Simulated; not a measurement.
# PH+ (doublet): B3LYP, wB97X-V over a scan of the distance P1–H2, cc-pVTZ

How well do these functionals follow the top wave-function level for PH+ (doublet) over a scan of the distance P1–H2?

Method: cc-pVTZ, all electrons in the functionals; program: unnamed code, Gaussian basis.

Plan: B3LYP, wB97X-V, at 1.122 Å; 1.304 Å; 1.434 Å; 1.539 Å; 1.779 Å; 1.955 Å; 2.318 Å; 2.705 Å; 3.148 Å; 3.781 Å; 4.854 Å.

27 further runs of the same task are left out: 1 for a known fault of the program, 20 that didn't finish, 6 set aside as unsound or not needed.

### Step 1. The geometry

The geometry derives from a PBE0/def2-TZVP stationary point (not a proven minimum). One bond is set to the value named and the two fragments are kept rigid.

2 atoms, charge 1, spin multiplicity 2.

Atoms are counted from 1 here; the program's logs count them from 0.

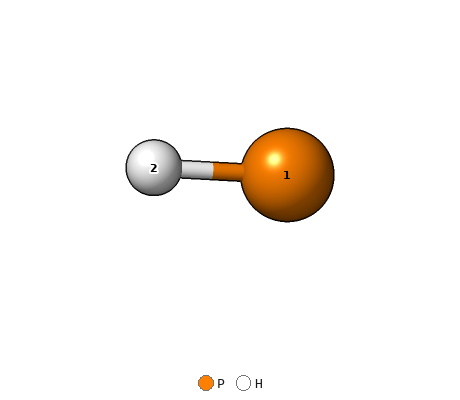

The structure; phosphorus orange, hydrogen white; atoms are numbered from 1 in the order of the file.

No dispersion term is added; wB97X-V holds VV10 nonlocal correlation. B3LYP takes the VWN-RPA correlation.

The geometry shown and the zero of energy belong to the point 1.434 Å. The yardstick, FCI, and other wave-function levels (R restricted, U unrestricted, valence and pair active spaces) come from earlier runs.

### Step 2. B3LYP, 1.122 Å

File in.yaml:

```yaml
crystal:
  periodic: [false, false, false]
  atoms:
    - {symbol: P, position_ang: [0.000000, 0.000000, 0.000000]}
    - {symbol: H, position_ang: [0.000000, 0.000000, 1.122000]}
basis:
  gaussian: {orbitals: cc-pVTZ}
total_charge: 1
magnetization: {spin_polarized: true, initial_magnetization: 1}
hamiltonian: {xc: {name: B3LYP}}
```

Run with:

```console
> dft run in.yaml --threads 1 --pin off --events-out ev --progress --plain --max-ram 2393MiB
```

Output:

```text
Functional definition: B3LYP
  name "B3LYP"
  cite "Stephens, Devlin, Chabalowski & Frisch, J. Phys. Chem. 98, 11623 (1994) doi:10.1021/j100096a001"
  cite "Becke, Phys. Rev. A 38, 3098 (1988) doi:10.1103/PhysRevA.38.3098"
  cite "Lee, Yang & Parr, Phys. Rev. B 37, 785 (1988) doi:10.1103/PhysRevB.37.785"
  cite "Vosko, Wilk & Nusair, Can. J. Phys. 58, 1200 (1980) doi:10.1139/p80-159"
  parameter a0 = 0.2
  parameter ax = 0.72
  parameter ac = 0.81
  exchange = (1 - a0 - ax)*slater_x + ax*b88_x + a0*exact_x
  correlation = (1 - ac)*vwn_rpa_c + ac*lyp_c
328 factors; their error is unknown
mean field evaluation 1: about -9291.1477 eV, gradient 1.2e1 eV
mean field evaluation 2: about -9291.8168 eV, gradient 4.9e0 eV
mean field evaluation 4: about -9291.9305 eV, gradient 1.0e-1 eV
mean field evaluation 8: about -9291.9951 eV, gradient 7.5e-3 eV
mean field evaluation 16: about -9290.7859 eV, gradient 4.9e0 eV
mean field -9291.99506679 eV, -341.4745203642 hartree, gradient 1.5e-5 eV, S^2 0.754402; 1 other end points of the search recorded, 0 dependent functions left out
reference -9291.99522015 eV, -341.4745259999 hartree; 8, 7 occupied and 40, 41 virtual orbitals, 328 factors
Total energy: -9291.99522015 eV, -341.4745259999 hartree
```

Run time: 0.6 s. Hardware: 1 thread of Arm Neoverse V1, shared host.

From the report: ⟨S²⟩ of the determinant 0.754 (pure doublet: 0.75).

### Step 3. B3LYP, 1.304 Å

in.yaml, as its differences from that of step 2:

```diff
@@ -4,3 +4,3 @@
     - {symbol: P, position_ang: [0.000000, 0.000000, 0.000000]}
-    - {symbol: H, position_ang: [0.000000, 0.000000, 1.122000]}
+    - {symbol: H, position_ang: [0.000000, 0.000000, 1.304000]}
 basis:
```

The command is unchanged.

Output (excerpt; [...] marks lines left out):

```text
Functional definition: B3LYP
  name "B3LYP"
  cite "Stephens, Devlin, Chabalowski & Frisch, J. Phys. Chem. 98, 11623 (1994) doi:10.1021/j100096a001"
  cite "Becke, Phys. Rev. A 38, 3098 (1988) doi:10.1103/PhysRevA.38.3098"
  cite "Lee, Yang & Parr, Phys. Rev. B 37, 785 (1988) doi:10.1103/PhysRevB.37.785"
  cite "Vosko, Wilk & Nusair, Can. J. Phys. 58, 1200 (1980) doi:10.1139/p80-159"
[...]
328 factors; their error is unknown
[...]
mean field -9293.46181393 eV, -341.5284223271 hartree, gradient 6.3e-5 eV, S^2 0.754395; 1 other end points of the search recorded, 0 dependent functions left out
reference -9293.46196996 eV, -341.5284280613 hartree; 8, 7 occupied and 40, 41 virtual orbitals, 328 factors
Total energy: -9293.46196996 eV, -341.5284280613 hartree
```

Wall time 0.66 s (1 thread of Arm Neoverse V1, shared host).

From the report: ⟨S²⟩ of the determinant 0.754 (pure doublet: 0.75).

### Step 4. B3LYP, 1.434 Å

in.yaml, as its differences from that of step 3:

```diff
@@ -4,3 +4,3 @@
     - {symbol: P, position_ang: [0.000000, 0.000000, 0.000000]}
-    - {symbol: H, position_ang: [0.000000, 0.000000, 1.304000]}
+    - {symbol: H, position_ang: [0.000000, 0.000000, 1.434200]}
 basis:
```

The command is unchanged.

Output (excerpt; [...] marks lines left out):

```text
Functional definition: B3LYP
  name "B3LYP"
  cite "Stephens, Devlin, Chabalowski & Frisch, J. Phys. Chem. 98, 11623 (1994) doi:10.1021/j100096a001"
  cite "Becke, Phys. Rev. A 38, 3098 (1988) doi:10.1103/PhysRevA.38.3098"
  cite "Lee, Yang & Parr, Phys. Rev. B 37, 785 (1988) doi:10.1103/PhysRevB.37.785"
  cite "Vosko, Wilk & Nusair, Can. J. Phys. 58, 1200 (1980) doi:10.1139/p80-159"
[...]
328 factors; their error is unknown
[...]
mean field -9293.67577834 eV, -341.5362853743 hartree, gradient 2.4e-5 eV, S^2 0.754413; 1 other end points of the search recorded, 0 dependent functions left out
reference -9293.67593577 eV, -341.5362911598 hartree; 8, 7 occupied and 40, 41 virtual orbitals, 328 factors
Total energy: -9293.67593577 eV, -341.5362911598 hartree
```

Run time: 0.57 s. Hardware: 1 thread of Arm Neoverse V1, shared host.

From the report: ⟨S²⟩ of the determinant 0.754 (pure doublet: 0.75).

### Step 5. B3LYP, 1.539 Å

in.yaml, as its differences from that of step 4:

```diff
@@ -4,3 +4,3 @@
     - {symbol: P, position_ang: [0.000000, 0.000000, 0.000000]}
-    - {symbol: H, position_ang: [0.000000, 0.000000, 1.434200]}
+    - {symbol: H, position_ang: [0.000000, 0.000000, 1.539000]}
 basis:
```

Launched as before.

Output (excerpt; [...] marks lines left out):

```text
Functional definition: B3LYP
  name "B3LYP"
  cite "Stephens, Devlin, Chabalowski & Frisch, J. Phys. Chem. 98, 11623 (1994) doi:10.1021/j100096a001"
  cite "Becke, Phys. Rev. A 38, 3098 (1988) doi:10.1103/PhysRevA.38.3098"
  cite "Lee, Yang & Parr, Phys. Rev. B 37, 785 (1988) doi:10.1103/PhysRevB.37.785"
  cite "Vosko, Wilk & Nusair, Can. J. Phys. 58, 1200 (1980) doi:10.1139/p80-159"
[...]
328 factors; their error is unknown
[...]
mean field -9293.58641715 eV, -341.5330014112 hartree, gradient 4.7e-5 eV, S^2 0.754483; 1 other end points of the search recorded, 0 dependent functions left out
reference -9293.58657578 eV, -341.5330072406 hartree; 8, 7 occupied and 40, 41 virtual orbitals, 328 factors
Total energy: -9293.58657578 eV, -341.5330072406 hartree
```

Run time: 0.66 s. Hardware: 1 thread of Arm Neoverse V1, shared host.

From the report: ⟨S²⟩ of the determinant 0.754 (pure doublet: 0.75).

From 1.434 Å: +0.089 eV.

### Step 6. B3LYP, 1.779 Å

in.yaml, as its differences from that of step 5:

```diff
@@ -4,3 +4,3 @@
     - {symbol: P, position_ang: [0.000000, 0.000000, 0.000000]}
-    - {symbol: H, position_ang: [0.000000, 0.000000, 1.539000]}
+    - {symbol: H, position_ang: [0.000000, 0.000000, 1.779000]}
 basis:
```

Same command.

Output (excerpt; [...] marks lines left out):

```text
Functional definition: B3LYP
  name "B3LYP"
  cite "Stephens, Devlin, Chabalowski & Frisch, J. Phys. Chem. 98, 11623 (1994) doi:10.1021/j100096a001"
  cite "Becke, Phys. Rev. A 38, 3098 (1988) doi:10.1103/PhysRevA.38.3098"
  cite "Lee, Yang & Parr, Phys. Rev. B 37, 785 (1988) doi:10.1103/PhysRevB.37.785"
  cite "Vosko, Wilk & Nusair, Can. J. Phys. 58, 1200 (1980) doi:10.1139/p80-159"
[...]
328 factors; their error is unknown
[...]
mean field -9292.97097382 eV, -341.5103842861 hartree, gradient 5.8e-6 eV, S^2 0.755354; 1 other end points of the search recorded, 0 dependent functions left out
reference -9292.97113563 eV, -341.5103902324 hartree; 8, 7 occupied and 40, 41 virtual orbitals, 328 factors
Total energy: -9292.97113563 eV, -341.5103902324 hartree
```

Wall time 0.6 s (1 thread of Arm Neoverse V1, shared host).

From the report: ⟨S²⟩ of the determinant 0.755 (pure doublet: 0.75).

From 1.434 Å: +0.705 eV.

### Step 7. B3LYP, 1.955 Å

in.yaml, as its differences from that of step 6:

```diff
@@ -4,3 +4,3 @@
     - {symbol: P, position_ang: [0.000000, 0.000000, 0.000000]}
-    - {symbol: H, position_ang: [0.000000, 0.000000, 1.779000]}
+    - {symbol: H, position_ang: [0.000000, 0.000000, 1.955000]}
 basis:
```

Launched as before.

Output (excerpt; [...] marks lines left out):

```text
Functional definition: B3LYP
  name "B3LYP"
  cite "Stephens, Devlin, Chabalowski & Frisch, J. Phys. Chem. 98, 11623 (1994) doi:10.1021/j100096a001"
  cite "Becke, Phys. Rev. A 38, 3098 (1988) doi:10.1103/PhysRevA.38.3098"
  cite "Lee, Yang & Parr, Phys. Rev. B 37, 785 (1988) doi:10.1103/PhysRevB.37.785"
  cite "Vosko, Wilk & Nusair, Can. J. Phys. 58, 1200 (1980) doi:10.1139/p80-159"
[...]
328 factors; their error is unknown
[...]
mean field -9292.39112456 eV, -341.4890752187 hartree, gradient 1.3e-5 eV, S^2 0.759264; 1 other end points of the search recorded, 0 dependent functions left out
reference -9292.39128934 eV, -341.4890812741 hartree; 8, 7 occupied and 40, 41 virtual orbitals, 328 factors
Total energy: -9292.39128934 eV, -341.4890812741 hartree
```

Wall time 0.93 s (1 thread of Arm Neoverse V1, shared host).

From the report: ⟨S²⟩ of the determinant 0.759 (pure doublet: 0.75).

From 1.434 Å: +1.285 eV.

### Step 8. B3LYP, 2.318 Å

in.yaml, as its differences from that of step 7:

```diff
@@ -4,3 +4,3 @@
     - {symbol: P, position_ang: [0.000000, 0.000000, 0.000000]}
-    - {symbol: H, position_ang: [0.000000, 0.000000, 1.955000]}
+    - {symbol: H, position_ang: [0.000000, 0.000000, 2.318000]}
 basis:
```

Same command.

Output (excerpt; [...] marks lines left out):

```text
Functional definition: B3LYP
  name "B3LYP"
  cite "Stephens, Devlin, Chabalowski & Frisch, J. Phys. Chem. 98, 11623 (1994) doi:10.1021/j100096a001"
  cite "Becke, Phys. Rev. A 38, 3098 (1988) doi:10.1103/PhysRevA.38.3098"
  cite "Lee, Yang & Parr, Phys. Rev. B 37, 785 (1988) doi:10.1103/PhysRevB.37.785"
  cite "Vosko, Wilk & Nusair, Can. J. Phys. 58, 1200 (1980) doi:10.1139/p80-159"
[...]
328 factors; their error is unknown
[...]
mean field -9291.31206769 eV, -341.4494206100 hartree, gradient 6.4e-6 eV, S^2 1.023358; 6 other end points of the search recorded, 0 dependent functions left out
reference -9291.31224106 eV, -341.4494269814 hartree; 8, 7 occupied and 40, 41 virtual orbitals, 328 factors
Total energy: -9291.31224106 eV, -341.4494269814 hartree
```

Run time: 2.2 s. Hardware: 1 thread of Arm Neoverse V1, shared host.

From the report: ⟨S²⟩ of the determinant 1.023 (pure doublet: 0.75).

From 1.434 Å: +2.364 eV.

### Step 9. B3LYP, 2.705 Å

in.yaml, as its differences from that of step 8:

```diff
@@ -4,3 +4,3 @@
     - {symbol: P, position_ang: [0.000000, 0.000000, 0.000000]}
-    - {symbol: H, position_ang: [0.000000, 0.000000, 2.318000]}
+    - {symbol: H, position_ang: [0.000000, 0.000000, 2.705000]}
 basis:
```

Same command.

Output (excerpt; [...] marks lines left out):

```text
Functional definition: B3LYP
  name "B3LYP"
  cite "Stephens, Devlin, Chabalowski & Frisch, J. Phys. Chem. 98, 11623 (1994) doi:10.1021/j100096a001"
  cite "Becke, Phys. Rev. A 38, 3098 (1988) doi:10.1103/PhysRevA.38.3098"
  cite "Lee, Yang & Parr, Phys. Rev. B 37, 785 (1988) doi:10.1103/PhysRevB.37.785"
  cite "Vosko, Wilk & Nusair, Can. J. Phys. 58, 1200 (1980) doi:10.1139/p80-159"
[...]
328 factors; their error is unknown
[...]
mean field -9290.74547699 eV, -341.4285987860 hartree, gradient 7.6e-6 eV, S^2 1.566171; 10 other end points of the search recorded, 0 dependent functions left out
reference -9290.74566064 eV, -341.4286055350 hartree; 8, 7 occupied and 40, 41 virtual orbitals, 328 factors
Total energy: -9290.74566064 eV, -341.4286055350 hartree
```

Run time: 4.1 s. Hardware: 1 thread of Arm Neoverse V1, shared host.

From the report: ⟨S²⟩ of the determinant 1.566 (pure doublet: 0.75). The determinant is far from a pure spin state, so its energy mixes those of several spin states (harmless only where they are near-degenerate, as at dissociation).

From 1.434 Å: +2.930 eV.

### Step 10. B3LYP, 3.148 Å

in.yaml, as its differences from that of step 9:

```diff
@@ -4,3 +4,3 @@
     - {symbol: P, position_ang: [0.000000, 0.000000, 0.000000]}
-    - {symbol: H, position_ang: [0.000000, 0.000000, 2.705000]}
+    - {symbol: H, position_ang: [0.000000, 0.000000, 3.148000]}
 basis:
```

The command is unchanged.

Output (excerpt; [...] marks lines left out):

```text
Functional definition: B3LYP
  name "B3LYP"
  cite "Stephens, Devlin, Chabalowski & Frisch, J. Phys. Chem. 98, 11623 (1994) doi:10.1021/j100096a001"
  cite "Becke, Phys. Rev. A 38, 3098 (1988) doi:10.1103/PhysRevA.38.3098"
  cite "Lee, Yang & Parr, Phys. Rev. B 37, 785 (1988) doi:10.1103/PhysRevB.37.785"
  cite "Vosko, Wilk & Nusair, Can. J. Phys. 58, 1200 (1980) doi:10.1139/p80-159"
[...]
328 factors; their error is unknown
[...]
mean field -9290.51228459 eV, -341.4200291233 hartree, gradient 6.1e-6 eV, S^2 1.755241; 4 other end points of the search recorded, 0 dependent functions left out
reference -9290.51248477 eV, -341.4200364799 hartree; 8, 7 occupied and 40, 41 virtual orbitals, 328 factors
Total energy: -9290.51248477 eV, -341.4200364799 hartree
```

It took 3.4 s on 1 thread of Arm Neoverse V1, shared host.

From the report: ⟨S²⟩ of the determinant 1.755 (pure doublet: 0.75). The determinant is far from a pure spin state, so its energy mixes those of several spin states (harmless only where they are near-degenerate, as at dissociation).

From 1.434 Å: +3.163 eV.

### Step 11. B3LYP, 3.781 Å

in.yaml, as its differences from that of step 10:

```diff
@@ -4,3 +4,3 @@
     - {symbol: P, position_ang: [0.000000, 0.000000, 0.000000]}
-    - {symbol: H, position_ang: [0.000000, 0.000000, 3.148000]}
+    - {symbol: H, position_ang: [0.000000, 0.000000, 3.781000]}
 basis:
```

Launched as before.

Output (excerpt; [...] marks lines left out):

```text
Functional definition: B3LYP
  name "B3LYP"
  cite "Stephens, Devlin, Chabalowski & Frisch, J. Phys. Chem. 98, 11623 (1994) doi:10.1021/j100096a001"
  cite "Becke, Phys. Rev. A 38, 3098 (1988) doi:10.1103/PhysRevA.38.3098"
  cite "Lee, Yang & Parr, Phys. Rev. B 37, 785 (1988) doi:10.1103/PhysRevB.37.785"
  cite "Vosko, Wilk & Nusair, Can. J. Phys. 58, 1200 (1980) doi:10.1139/p80-159"
[...]
328 factors; their error is unknown
[...]
mean field -9290.36590460 eV, -341.4146497580 hartree, gradient 4.5e-6 eV, S^2 1.754902; 4 other end points of the search recorded, 0 dependent functions left out
reference -9290.36611234 eV, -341.4146573922 hartree; 8, 7 occupied and 40, 41 virtual orbitals, 328 factors
Total energy: -9290.36611234 eV, -341.4146573922 hartree
```

It took 3.6 s on 1 thread of Arm Neoverse V1, shared host.

From the report: ⟨S²⟩ of the determinant 1.755 (pure doublet: 0.75). The determinant is far from a pure spin state, so its energy mixes those of several spin states (harmless only where they are near-degenerate, as at dissociation).

From 1.434 Å: +3.310 eV.

### Step 12. B3LYP, 4.854 Å

in.yaml, as its differences from that of step 11:

```diff
@@ -4,3 +4,3 @@
     - {symbol: P, position_ang: [0.000000, 0.000000, 0.000000]}
-    - {symbol: H, position_ang: [0.000000, 0.000000, 3.781000]}
+    - {symbol: H, position_ang: [0.000000, 0.000000, 4.854000]}
 basis:
```

Launched as before.

Output (excerpt; [...] marks lines left out):

```text
Functional definition: B3LYP
  name "B3LYP"
  cite "Stephens, Devlin, Chabalowski & Frisch, J. Phys. Chem. 98, 11623 (1994) doi:10.1021/j100096a001"
  cite "Becke, Phys. Rev. A 38, 3098 (1988) doi:10.1103/PhysRevA.38.3098"
  cite "Lee, Yang & Parr, Phys. Rev. B 37, 785 (1988) doi:10.1103/PhysRevB.37.785"
  cite "Vosko, Wilk & Nusair, Can. J. Phys. 58, 1200 (1980) doi:10.1139/p80-159"
[...]
328 factors; their error is unknown
[...]
mean field -9290.32029010 eV, -341.4129734557 hartree, gradient 5.1e-6 eV, S^2 1.755054; 6 other end points of the search recorded, 0 dependent functions left out
reference -9290.32051687 eV, -341.4129817896 hartree; 8, 7 occupied and 40, 41 virtual orbitals, 328 factors
Total energy: -9290.32051687 eV, -341.4129817896 hartree
```

Wall time 3.9 s (1 thread of Arm Neoverse V1, shared host).

From the report: ⟨S²⟩ of the determinant 1.755 (pure doublet: 0.75). The determinant is far from a pure spin state, so its energy mixes those of several spin states (harmless only where they are near-degenerate, as at dissociation).

From 1.434 Å: +3.355 eV.

### Step 13. wB97X-V, 1.122 Å

File in.yaml:

```yaml
crystal:
  periodic: [false, false, false]
  atoms:
    - {symbol: P, position_ang: [0.000000, 0.000000, 0.000000]}
    - {symbol: H, position_ang: [0.000000, 0.000000, 1.122000]}
basis:
  gaussian: {orbitals: cc-pVTZ}
total_charge: 1
magnetization: {spin_polarized: true, initial_magnetization: 1}
hamiltonian: {xc: {name: wB97X-V}}
```

Launched as before.

Output (excerpt; [...] marks lines left out):

```text
Functional definition: wB97X-V
  name "wB97X-V"
  cite "Mardirossian & Head-Gordon, Phys. Chem. Chem. Phys. 16, 9904 (2014) doi:10.1039/C3CP54374A"
  cite "Becke, J. Chem. Phys. 107, 8554 (1997) doi:10.1063/1.475007"
  cite "Vydrov & Van Voorhis, J. Chem. Phys. 133, 244103 (2010) doi:10.1063/1.3521275"
[...]
      + integral(e_c_pw_opposite_spin*poly(b97_u_opposite, cos0, cos1)) + vv10(b, c)
328 factors; their error is unknown
66 factors; integrals over basis functions are off by at most 9.6e-5 eV
[...]
mean field -9289.85840394 eV, -341.3959994527 hartree, gradient 5.9e-5 eV, S^2 0.754178; 1 other end points of the search recorded, 0 dependent functions left out
reference -9289.85840370 eV, -341.3959994439 hartree; 8, 7 occupied and 40, 41 virtual orbitals, 328 factors
Total energy: -9289.85840370 eV, -341.3959994439 hartree
```

Run time: 2.6 s. Hardware: 1 thread of Arm Neoverse V1, shared host.

From the report: ⟨S²⟩ of the determinant 0.754 (pure doublet: 0.75).

### Step 14. wB97X-V, 1.304 Å

in.yaml, as its differences from that of step 13:

```diff
@@ -4,3 +4,3 @@
     - {symbol: P, position_ang: [0.000000, 0.000000, 0.000000]}
-    - {symbol: H, position_ang: [0.000000, 0.000000, 1.122000]}
+    - {symbol: H, position_ang: [0.000000, 0.000000, 1.304000]}
 basis:
```

Same command.

Output (excerpt; [...] marks lines left out):

```text
Functional definition: wB97X-V
  name "wB97X-V"
  cite "Mardirossian & Head-Gordon, Phys. Chem. Chem. Phys. 16, 9904 (2014) doi:10.1039/C3CP54374A"
  cite "Becke, J. Chem. Phys. 107, 8554 (1997) doi:10.1063/1.475007"
  cite "Vydrov & Van Voorhis, J. Chem. Phys. 133, 244103 (2010) doi:10.1063/1.3521275"
[...]
      + integral(e_c_pw_opposite_spin*poly(b97_u_opposite, cos0, cos1)) + vv10(b, c)
328 factors; their error is unknown
66 factors; integrals over basis functions are off by at most 1.1e-4 eV
[...]
mean field -9291.34013775 eV, -341.4504521657 hartree, gradient 2.0e-5 eV, S^2 0.754151; 1 other end points of the search recorded, 0 dependent functions left out
reference -9291.34013743 eV, -341.4504521539 hartree; 8, 7 occupied and 40, 41 virtual orbitals, 328 factors
Total energy: -9291.34013743 eV, -341.4504521539 hartree
```

It took 2.4 s on 1 thread of Arm Neoverse V1, shared host.

From the report: ⟨S²⟩ of the determinant 0.754 (pure doublet: 0.75).

### Step 15. wB97X-V, 1.434 Å

in.yaml, as its differences from that of step 14:

```diff
@@ -4,3 +4,3 @@
     - {symbol: P, position_ang: [0.000000, 0.000000, 0.000000]}
-    - {symbol: H, position_ang: [0.000000, 0.000000, 1.304000]}
+    - {symbol: H, position_ang: [0.000000, 0.000000, 1.434200]}
 basis:
```

The command is unchanged.

Output (excerpt; [...] marks lines left out):

```text
Functional definition: wB97X-V
  name "wB97X-V"
  cite "Mardirossian & Head-Gordon, Phys. Chem. Chem. Phys. 16, 9904 (2014) doi:10.1039/C3CP54374A"
  cite "Becke, J. Chem. Phys. 107, 8554 (1997) doi:10.1063/1.475007"
  cite "Vydrov & Van Voorhis, J. Chem. Phys. 133, 244103 (2010) doi:10.1063/1.3521275"
[...]
      + integral(e_c_pw_opposite_spin*poly(b97_u_opposite, cos0, cos1)) + vv10(b, c)
328 factors; their error is unknown
66 factors; integrals over basis functions are off by at most 1.1e-4 eV
[...]
mean field -9291.54875073 eV, -341.4581185514 hartree, gradient 1.7e-5 eV, S^2 0.754155; 1 other end points of the search recorded, 0 dependent functions left out
reference -9291.54875035 eV, -341.4581185375 hartree; 8, 7 occupied and 40, 41 virtual orbitals, 328 factors
Total energy: -9291.54875035 eV, -341.4581185375 hartree
```

Run time: 2.6 s. Hardware: 1 thread of Arm Neoverse V1, shared host.

From the report: ⟨S²⟩ of the determinant 0.754 (pure doublet: 0.75).

### Step 16. wB97X-V, 1.539 Å

in.yaml, as its differences from that of step 15:

```diff
@@ -4,3 +4,3 @@
     - {symbol: P, position_ang: [0.000000, 0.000000, 0.000000]}
-    - {symbol: H, position_ang: [0.000000, 0.000000, 1.434200]}
+    - {symbol: H, position_ang: [0.000000, 0.000000, 1.539000]}
 basis:
```

Same command.

Output (excerpt; [...] marks lines left out):

```text
Functional definition: wB97X-V
  name "wB97X-V"
  cite "Mardirossian & Head-Gordon, Phys. Chem. Chem. Phys. 16, 9904 (2014) doi:10.1039/C3CP54374A"
  cite "Becke, J. Chem. Phys. 107, 8554 (1997) doi:10.1063/1.475007"
  cite "Vydrov & Van Voorhis, J. Chem. Phys. 133, 244103 (2010) doi:10.1063/1.3521275"
[...]
      + integral(e_c_pw_opposite_spin*poly(b97_u_opposite, cos0, cos1)) + vv10(b, c)
328 factors; their error is unknown
66 factors; integrals over basis functions are off by at most 1.1e-4 eV
[...]
mean field -9291.44571859 eV, -341.4543321901 hartree, gradient 6.7e-5 eV, S^2 0.754204; 1 other end points of the search recorded, 0 dependent functions left out
reference -9291.44571817 eV, -341.4543321747 hartree; 8, 7 occupied and 40, 41 virtual orbitals, 328 factors
Total energy: -9291.44571817 eV, -341.4543321747 hartree
```

Run time: 2.4 s. Hardware: 1 thread of Arm Neoverse V1, shared host.

From the report: ⟨S²⟩ of the determinant 0.754 (pure doublet: 0.75).

From 1.434 Å: +0.103 eV.

(Part 1 of 2 ends here.)
